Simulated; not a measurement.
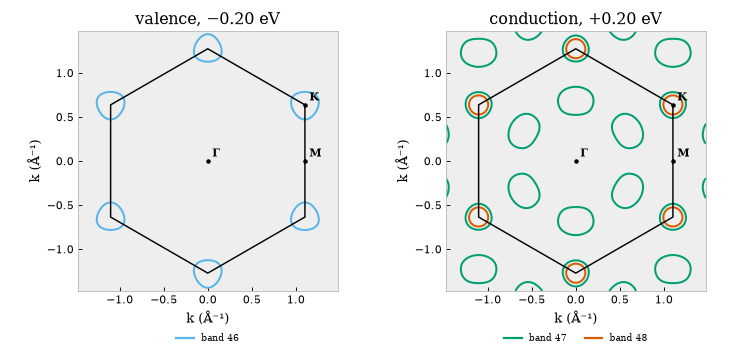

One free-standing WSe2 layer cut from the bulk crystal (space group of the slab cell P-6m2): constant-energy contours at both band edges (energies from each edge).

These are results of DFT PBE, spin-orbit coupling, plane waves, PAW; levels and slopes on a dense k mesh at the converged density, not measurements. Non-magnetic. k mesh for the levels: 48×48×1. Cell and positions as given, without relaxation.

Masses come from a second pass at points close to the extrema; at the energies drawn a band may no longer be parabolic.

Q: Is the gap direct or indirect, and how large does the calculation make it?

A: The gap is indirect, 1.33 eV at this level of theory (semilocal functionals give gaps that are too small, and can reorder valleys that lie close). It is nearly direct: the smallest vertical gap, at K, is only 1.35 eV, so the kind of gap isn't settled at this level. Another valley lies within 0.05 eV of an edge, so the kind of gap can change with the cell or the functional.

Q: Give the valleys and their effective masses.

A: Valence band (extrema up to 0.20 eV from the edge): two equivalent maxima at K, mass 0.35 mₑ in all directions. Band 46 forms the valence edge.
Conduction band (extrema up to 0.20 eV from the edge): six equivalent minima on the K–Γ line, principal masses 0.43 and 0.71 mₑ; two equivalent minima at K, 0.02 eV above the edge, mass 0.39 mₑ in all directions. Band 47 forms the conduction edge; band 48 begins 0.06 eV higher (at K).

Run time: the run behind this (3 atoms in its input) took 6.2 min on one thread of AMD EPYC 9R14 (Zen 4), with a peak memory of 1.8 GiB. The command was `dft run input.yaml --threads 1 --pin off --max-ram 3072MiB --backend cpu --events-out ev --progress --plain --runs-dir out`. The host was shared with other jobs. The program was a development build.
